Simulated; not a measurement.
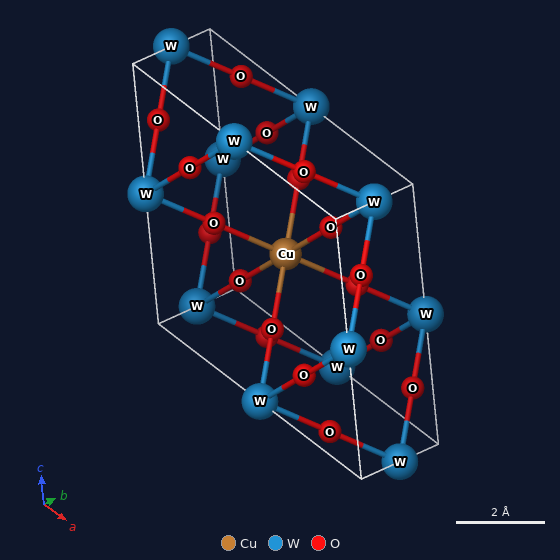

The image is a ball-and-stick drawing of a crystal, viewed slightly off an axis. One supercell is outlined, and atoms on its boundary appear in each equivalent place. The host is WO₃, in a cell of 16 sites, and the cell is neutral.

What kind of defect was put in?

Answer. Copper on a tungsten site (a substitutional impurity). It is bonded to six O in an octahedral arrangement at about 2.0 Å.

Electronic-structure method: DFT PBE, scalar-relativistic, plane waves, PAW. Parameters: wavefunction cutoff 420 eV, k-point mesh 3×3×3, Gaussian smearing of 0.01 eV, collinear spins.

Does the cell have a net magnetic moment?

Answer. Yes, 2.5 μB in the cell.

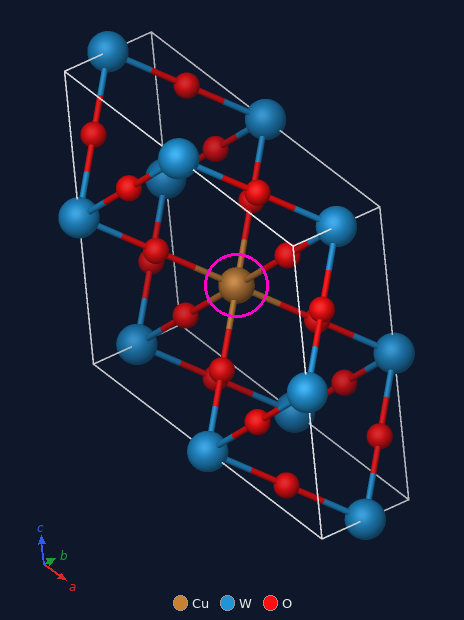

The same cell with a ring at the defect's site.

The atoms were relaxed in the host's cell with DFT PBE, scalar-relativistic, plane waves, PAW.

Cost: the PBE relaxation behind this (16 atoms in its input) took 9.7 s of wall time on 4 threads of AMD EPYC 7R43 (Zen 3), with a peak memory of 0.77 GiB. The machine was shared, so the time is rough. The program was a development build.
